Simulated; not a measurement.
# Counting the atoms in a cell of Rb₂Te

Rb₂Te (space group Fm3̄m, No. 225); a = 8.264 Å. Cell and atoms were relaxed with LDA.

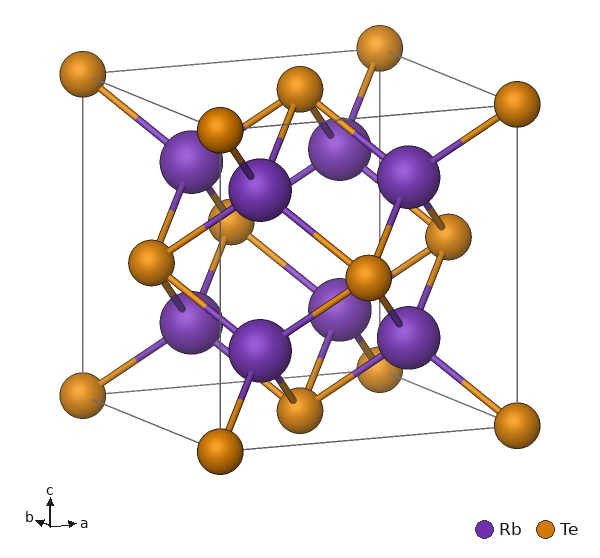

The picture shows more atoms than one cell owns: a corner is shared by eight cells, an edge by four and a face by two. That gives:

```
element        place  drawn  share of each  atoms
     Rb       inside      8              1      8
     Te  at a corner      8            1/8      1
     Te    on a face      6            1/2      3
```

So the cell holds 8 Rb and 4 Te, which is four formula units of Rb₂Te.

Its volume is 564.43 Å³ and the atoms in it weigh 1194.14 u, so the density is 1194.14 × 1.6605 / 564.43 = 3.51 g/cm³.

Whether Rb₂Te takes this structure at room conditions isn't tested here.

Run time: 3.4 s on 4 threads of Arm Neoverse V1, shared host (cell relaxation, LDA, Rb2Te, 3 atoms, k-mesh 6×6×6, cutoff 420 eV).
